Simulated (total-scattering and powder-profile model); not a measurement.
# ZnO: G(r) from the crystal structure

Zincite (ZnO), hexagonal, space group P6₃mc (No. 186), a = 3.249 Å and c = 5.206 Å. The reduced pair distribution function G(r) below was computed from this structure for X-rays, with data up to Q = 22 Å⁻¹.

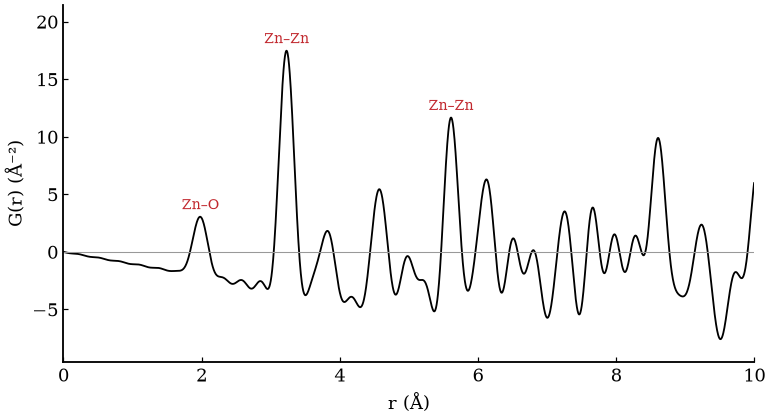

The first peak, at 1.98 Å, comes from Zn–O pairs: in the structure Zn has four O neighbours at 1.98 Å. Next come O–O pairs at 3.21 to 3.25 Å, Zn–Zn pairs at 3.21 to 3.25 Å and Zn–O pairs at 3.23 Å. Below the first distance there are no pairs, so G(r) falls along −4πρ₀r, here with ρ₀ = 0.084 atoms/Å³; the ripples on that line and between the peaks come from the cut at Q = 22 Å⁻¹. With X-rays a pair counts by the product of its electrons: Zn–Zn weighs 14 times as much as O–O.

| pair | distance (Å) | neighbours per first atom |
| --- | --- | --- |
| Zn–O | 1.98 | 4 |
| O–O | 3.21 to 3.25 | 12 |
| Zn–Zn | 3.21 to 3.25 | 12 |
| Zn–O | 3.23 | 1 |
| Zn–O | 3.80 | 9 |
| O–O | 4.57 | 6 |
| Zn–Zn | 4.57 | 6 |
